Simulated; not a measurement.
# Magnetic order in a calculation of Be₅Fe

Be₅Fe in the cubic space group F4̄3m. Collinear spins, LDA. Arrows show the moments; their direction in space is only a way to draw them. Other atoms are drawn small. Thin lines mark a cell that repeats in the calculation.

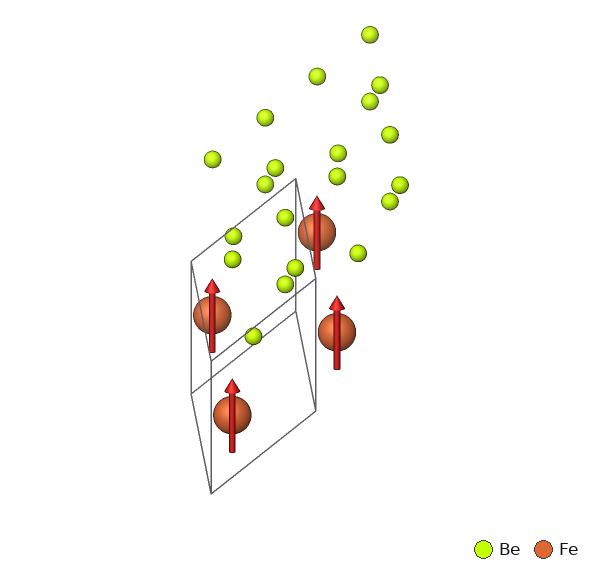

The Fe atoms carry 1.16 μB each, as the program attributes them to the atoms. The cell that ran holds one such atom, so the moments of all Fe atoms are parallel by construction. Whether this order is the lowest in energy takes runs of other orders to tell.

Measured cost: 4.1 s on 4 threads of Intel Xeon at 2.60GHz (Ice Lake), shared host (SCF, LDA, spin-polarised, Be5Fe, 6 atoms, k-mesh 10×10×10, cutoff 420 eV).
